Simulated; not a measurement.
**AlO+ (triplet): the correlation ladder at distance Al1–O2 = 1.522 Å, 6-31G**

Aim: climb from Hartree-Fock through coupled cluster and multireference methods for AlO+ (triplet) at one geometry and basis, and see what each rung misses.

The runs use an electronic-structure code, Gaussian basis; 6-31G, core rule «outside noble gas», up to 6 orbitals frozen.

The runs, in order: UHF; CCSD(T) on ROHF; CCSD(T) on UHF; BCCD(T) on ROHF; CISD; CCSDT(Q) on ROHF; CCSDT(Q) on UHF; CISDTQ; CCSDTQ on ROHF; CCSDTQ on UHF; CASSCF and MRCISD+Q, 4 electrons in 4 orbitals; CASSCF and NEVPT2, 4 electrons in 4 orbitals; Full CI.

38 further runs of the same task are left out: 18 for a known fault of the program, 17 that didn't finish, 3 set aside as unsound or not needed.

**1. The system**

The geometry derives from a PBE0/def2-TZVP stationary point (not a proven minimum). One bond is set to the value named and the two fragments are kept rigid.

2 atoms, charge 1, spin multiplicity 3.

Atoms are counted from 1 here; the program's logs count them from 0.

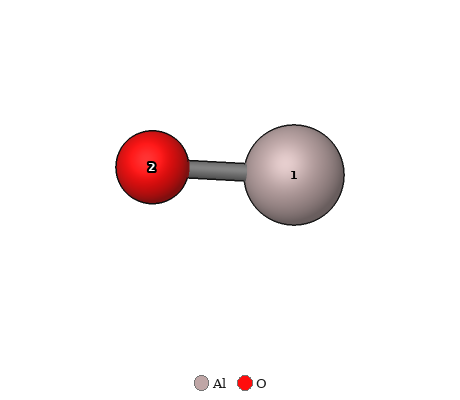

The structure; aluminium light grey, oxygen red; atoms are numbered from 1 in the order of the file.

In the tables R marks a restricted open-shell determinant and U an unrestricted one; 'pair' is the active space of 4 electrons in 4 orbitals; energies count from the table's Hartree-Fock row.

**2. UHF**

File in.yaml:

```yaml
crystal:
  periodic: [false, false, false]
  atoms:
    - {symbol: Al, position_ang: [0.000000, 0.000000, 0.000000]}
    - {symbol: O, position_ang: [0.000000, 0.000000, 1.522000]}
basis:
  gaussian: {orbitals: 6-31G}
total_charge: 1
magnetization: {spin_polarized: true, initial_magnetization: 2}
hamiltonian: {xc: hf}
output: {orbitals: {seedname: orbitals}}
```

Run with:

```sh
$ dft run in.yaml --threads 1 --pin off --events-out ev --progress --plain --max-ram 2393MiB
```

Log:

```text
Functional definition: HF
  name "HF"
  cite "Fock, Z. Phys. 61, 126 (1930) doi:10.1007/BF01340294"
  parent pbe
  exchange = exact_x
  correlation = 0
216 factors; integrals over basis functions are off by at most 1.2e-4 eV
mean field evaluation 1: about -8602.6206 eV, gradient 3.5e1 eV
mean field evaluation 2: about -8602.7475 eV, gradient 3.4e1 eV
mean field evaluation 4: about -8608.1903 eV, gradient 1.8e0 eV
mean field evaluation 8: about -8608.3042 eV, gradient 2.0e-1 eV
mean field evaluation 16: about -8608.3053 eV, gradient 2.7e-5 eV
mean field evaluation 32: about -8607.5710 eV, gradient 4.8e-1 eV
mean field evaluation 64: about -8607.6370 eV, gradient 5.2e-1 eV
mean field evaluation 96: about -8608.2627 eV, gradient 5.2e-1 eV
mean field -8608.30525811 eV, -316.3493833166 hartree, gradient 2.7e-5 eV, S^2 2.006115; 3 other end points of the search recorded, 0 dependent functions left out
reference -8608.30525811 eV, -316.3493833166 hartree; 11, 9 occupied and 11, 13 virtual orbitals, 216 factors
Total energy: -8608.30525811 eV, -316.3493833166 hartree
```

It took 0.21 s on 1 thread of Arm Neoverse V1, shared host.

From the report: ⟨S²⟩ of the determinant 2.006 (pure triplet: 2.00).

**3. CCSD(T) on ROHF**

File in.yaml:

```yaml
crystal:
  periodic: [false, false, false]
  atoms:
    - {symbol: Al, position_ang: [0.000000, 0.000000, 0.000000]}
    - {symbol: O, position_ang: [0.000000, 0.000000, 1.522000]}
basis:
  gaussian: {orbitals: 6-31G}
total_charge: 1
magnetization: {spin_polarized: false, initial_magnetization: 2}
correlation: {method: ccsd_t, electrons: outside_noble_gas}
```

Launched as before.

Log, cut to the lines that bear on the results:

```text
Functional definition: HF
  name "HF"
  cite "Fock, Z. Phys. 61, 126 (1930) doi:10.1007/BF01340294"
  parent pbe
[...]
216 factors; integrals over basis functions are off by at most 1.2e-4 eV
[...]
mean field -8608.25626184 eV, -316.3475827368 hartree, gradient 1.5e-6 eV, S^2 2.000000; 11 other end points of the search recorded, 0 dependent functions left out
[...]
determinant -8608.25626184 eV, -316.3475827368 hartree, with singles and doubles -8611.22720445 eV, -316.4567628642 hartree
determinant -8607.54233412 eV, -316.3213463773 hartree, with singles and doubles -8610.47730483 eV, -316.4292045614 hartree
determinant -8604.94115476 eV, -316.2257547989 hartree, with singles and doubles -8607.63203764 eV, -316.3246429207 hartree
6 core orbitals not correlated: weight in the atoms' cores, before any rotation towards them, 1.000 or more for the frozen orbitals, at most 0.000 for the correlated occupied ones
reference -8608.25626184 eV, -316.3475827368 hartree; 5, 3 occupied and 11, 13 virtual orbitals, 216 factors
second order -2.68851014 eV of doubles, -0.02194719 eV of singles
cycle   1  -2.97189250 eV  change   -9.5e-4 eV  update   1.2e-3
[...]
cycle   7  -2.97321861 eV  change   -7.2e-6 eV  update   5.3e-6
perturbative correction -0.07762317 eV, -0.0028525989 hartree
Total energy: -8611.30710362 eV, -316.4596991044 hartree
```

Run time: 0.85 s. Hardware: 1 thread of Arm Neoverse V1, shared host.

From the report: correlation -3.0508 eV; T1 0.033; largest double amplitude 0.05.

**4. CCSD(T) on UHF**

in.yaml, as its differences from that of step 3:

```diff
@@ -8,3 +8,3 @@
 total_charge: 1
-magnetization: {spin_polarized: false, initial_magnetization: 2}
+magnetization: {spin_polarized: true, initial_magnetization: 2}
 correlation: {method: ccsd_t, electrons: outside_noble_gas}
```

Same command.

Log, cut to the lines that bear on the results:

```text
Functional definition: HF
  name "HF"
  cite "Fock, Z. Phys. 61, 126 (1930) doi:10.1007/BF01340294"
  parent pbe
[...]
216 factors; integrals over basis functions are off by at most 1.2e-4 eV
[...]
mean field -8608.30525811 eV, -316.3493833166 hartree, gradient 2.0e-6 eV, S^2 2.006115; 14 other end points of the search recorded, 0 dependent functions left out
determinant -8608.30525811 eV, -316.3493833166 hartree, with singles and doubles -8611.23056300 eV, -316.4568862884 hartree
determinant -8607.57168435 eV, -316.3224249784 hartree, with singles and doubles -8610.47880428 eV, -316.4292596653 hartree
determinant -8605.00636426 eV, -316.2281512038 hartree, with singles and doubles -8607.63378552 eV, -316.3247071542 hartree
determinant -8602.90726361 eV, -316.1510106777 hartree, with singles and doubles -8605.93990295 eV, -316.2624581177 hartree
6 core orbitals not correlated: weight in the atoms' cores, before any rotation towards them, 1.000 or more for the frozen orbitals, at most 0.000 for the correlated occupied ones
reference -8608.30525811 eV, -316.3493833166 hartree; 5, 3 occupied and 11, 13 virtual orbitals, 216 factors
second order -2.67585280 eV of doubles, -0.00000000 eV of singles
cycle   1  -2.92606391 eV  change   -7.6e-4 eV  update   1.2e-3
[...]
cycle   7  -2.92723377 eV  change   -3.6e-6 eV  update   4.3e-6
perturbative correction -0.07493700 eV, -0.0027538841 hartree
Total energy: -8611.30742889 eV, -316.4597110577 hartree
```

Run time: 0.9 s. Hardware: 1 thread of Arm Neoverse V1, shared host.

From the report: ⟨S²⟩ of the determinant 2.006 (pure triplet: 2.00); correlation -3.0022 eV; T1 0.028; largest double amplitude 0.05.

**5. BCCD(T) on ROHF**

in.yaml, as its differences from that of step 4:

```diff
@@ -8,3 +8,3 @@
 total_charge: 1
-magnetization: {spin_polarized: true, initial_magnetization: 2}
-correlation: {method: ccsd_t, electrons: outside_noble_gas}
+magnetization: {spin_polarized: false, initial_magnetization: 2}
+correlation: {method: bccd_t, electrons: outside_noble_gas}
```

The command is unchanged.

Log, cut to the lines that bear on the results:

```text
Functional definition: HF
  name "HF"
  cite "Fock, Z. Phys. 61, 126 (1930) doi:10.1007/BF01340294"
  parent pbe
[...]
216 factors; integrals over basis functions are off by at most 1.2e-4 eV
[...]
mean field -8608.25626184 eV, -316.3475827368 hartree, gradient 1.5e-6 eV, S^2 2.000000; 11 other end points of the search recorded, 0 dependent functions left out
[...]
determinant -8608.25626184 eV, -316.3475827368 hartree, with singles and doubles -8611.22720445 eV, -316.4567628642 hartree
determinant -8607.54233412 eV, -316.3213463773 hartree, with singles and doubles -8610.47730483 eV, -316.4292045614 hartree
determinant -8604.94115476 eV, -316.2257547989 hartree, with singles and doubles -8607.63203764 eV, -316.3246429207 hartree
6 core orbitals not correlated: weight in the atoms' cores, before any rotation towards them, 1.000 or more for the frozen orbitals, at most 0.000 for the correlated occupied ones
reference -8608.25626184 eV, -316.3475827368 hartree; 5, 3 occupied and 11, 13 virtual orbitals, 216 factors
second order -2.68851014 eV of doubles, -0.02194719 eV of singles
cycle   1  -2.95050686 eV  change    2.0e-2 eV  update   1.7e-2
[...]
cycle  10  -2.94759912 eV  change    6.9e-7 eV  update   3.8e-6
perturbative correction -0.10199761 eV, -0.0037483431 hartree
Total energy: -8611.30585857 eV, -316.4596533495 hartree
```

It took 0.94 s on 1 thread of Arm Neoverse V1, shared host.

From the report: correlation -3.0496 eV; largest double amplitude 0.04.

**6. CISD**

in.yaml, as its differences from that of step 5:

```diff
@@ -9,2 +9,2 @@
 magnetization: {spin_polarized: false, initial_magnetization: 2}
-correlation: {method: bccd_t, electrons: outside_noble_gas}
+correlation: {active_space: {ras: {orbitals: [3, 2, 11], electrons: 8, max_holes: 2, max_particles: 2}, fixed_orbitals: true}}
```

Same command.

Log:

```text
Functional definition: HF
  name "HF"
  cite "Fock, Z. Phys. 61, 126 (1930) doi:10.1007/BF01340294"
  parent pbe
  exchange = exact_x
  correlation = 0
216 factors; integrals over basis functions are off by at most 1.2e-4 eV
mean field evaluation 1: about -8602.7688 eV, gradient 4.6e1 eV
mean field evaluation 2: about -8602.8745 eV, gradient 4.5e1 eV
mean field evaluation 4: about -8607.9506 eV, gradient 6.3e0 eV
mean field evaluation 8: about -8608.2522 eV, gradient 8.4e-1 eV
mean field evaluation 16: about -8608.2563 eV, gradient 1.5e-6 eV
mean field evaluation 32: about -8607.5423 eV, gradient 1.8e-3 eV
mean field evaluation 64: about -8608.1300 eV, gradient 4.8e0 eV
mean field evaluation 96: about -8604.9400 eV, gradient 4.6e-1 eV
mean field -8608.25626184 eV, -316.3475827368 hartree, gradient 1.5e-6 eV, S^2 2.000000; 11 other end points of the search recorded, 0 dependent functions left out
reference -8608.25626184 eV, -316.3475827368 hartree; 11, 9 occupied and 11, 13 virtual orbitals, 216 factors
state -8611.14727077 eV, -316.4538253555 hartree
Total energy: -8611.14727077 eV, -316.4538253555 hartree
```

Wall time 0.72 s (1 thread of Arm Neoverse V1, shared host).

From the report: 2,762 determinants.

**7. CCSDT(Q) on ROHF**

in.yaml, as its differences from that of step 6:

```diff
@@ -9,2 +9,2 @@
 magnetization: {spin_polarized: false, initial_magnetization: 2}
-correlation: {active_space: {ras: {orbitals: [3, 2, 11], electrons: 8, max_holes: 2, max_particles: 2}, fixed_orbitals: true}}
+correlation: {method: ccsdt_q, electrons: outside_noble_gas}
```

Launched as before.

Log, cut to the lines that bear on the results:

```text
Functional definition: HF
  name "HF"
  cite "Fock, Z. Phys. 61, 126 (1930) doi:10.1007/BF01340294"
  parent pbe
[...]
394 factors; integrals over basis functions are off by at most 7.1e-8 eV
[...]
mean field -8608.25636945 eV, -316.3475866916 hartree, gradient 1.5e-6 eV, S^2 2.000000; 11 other end points of the search recorded, 0 dependent functions left out
[...]
determinant -8608.25636945 eV, -316.3475866916 hartree, with singles and doubles -8611.22734797 eV, -316.4567681384 hartree
determinant -8607.54246898 eV, -316.3213513332 hartree, with singles and doubles -8610.47747373 eV, -316.4292107685 hartree
determinant -8604.94124946 eV, -316.2257582791 hartree, with singles and doubles -8607.63216615 eV, -316.3246476433 hartree
6 core orbitals not correlated: weight in the atoms' cores, before any rotation towards them, 1.000 or more for the frozen orbitals, at most 0.000 for the correlated occupied ones
reference -8608.25636945 eV, -316.3475866916 hartree; 5, 3 occupied and 11, 13 virtual orbitals, 394 factors
second order -2.68855307 eV of doubles, -0.02194714 eV of singles
cycle   1  -2.76993137 eV  change   -5.9e-2 eV  update   8.1e-2
[...]
cycle  20  -3.06492626 eV  change   -2.3e-7 eV  update   4.2e-7
perturbative correction -0.00418585 eV, -0.0001538272 hartree
Total energy: -8611.32548156 eV, -316.4603744814 hartree
```

It took 3.3 s on 1 thread of Arm Neoverse V1, shared host.

From the report: correlation -3.0691 eV; T1 0.033; largest double amplitude 0.05.

**8. CCSDT(Q) on UHF**

in.yaml, as its differences from that of step 7:

```diff
@@ -8,3 +8,3 @@
 total_charge: 1
-magnetization: {spin_polarized: false, initial_magnetization: 2}
+magnetization: {spin_polarized: true, initial_magnetization: 2}
 correlation: {method: ccsdt_q, electrons: outside_noble_gas}
```

Same command.

Log, cut to the lines that bear on the results:

```text
Functional definition: HF
  name "HF"
  cite "Fock, Z. Phys. 61, 126 (1930) doi:10.1007/BF01340294"
  parent pbe
[...]
394 factors; integrals over basis functions are off by at most 7.1e-8 eV
[...]
mean field -8608.30536572 eV, -316.3493872713 hartree, gradient 2.1e-6 eV, S^2 2.006115; 13 other end points of the search recorded, 0 dependent functions left out
determinant -8608.30536572 eV, -316.3493872713 hartree, with singles and doubles -8611.23070640 eV, -316.4568915585 hartree
determinant -8607.57181925 eV, -316.3224299357 hartree, with singles and doubles -8610.47897324 eV, -316.4292658742 hartree
determinant -8605.00645936 eV, -316.2281546985 hartree, with singles and doubles -8607.63391411 eV, -316.3247118797 hartree
determinant -8602.90740533 eV, -316.1510158858 hartree, with singles and doubles -8605.94008213 eV, -316.2624647024 hartree
6 core orbitals not correlated: weight in the atoms' cores, before any rotation towards them, 1.000 or more for the frozen orbitals, at most 0.000 for the correlated occupied ones
reference -8608.30536572 eV, -316.3493872713 hartree; 5, 3 occupied and 11, 13 virtual orbitals, 394 factors
second order -2.67589573 eV of doubles, -0.00000000 eV of singles
cycle   1  -2.73810750 eV  change   -6.2e-2 eV  update   7.8e-2
[...]
cycle  20  -3.01669307 eV  change   -1.1e-7 eV  update   4.1e-7
perturbative correction -0.00755222 eV, -0.0002775391 hartree
Total energy: -8611.32961102 eV, -316.4605262361 hartree
```

It took 3.1 s on 1 thread of Arm Neoverse V1, shared host.

From the report: ⟨S²⟩ of the determinant 2.006 (pure triplet: 2.00); correlation -3.0242 eV; T1 0.027; largest double amplitude 0.05.

[end of part 1 of 2]
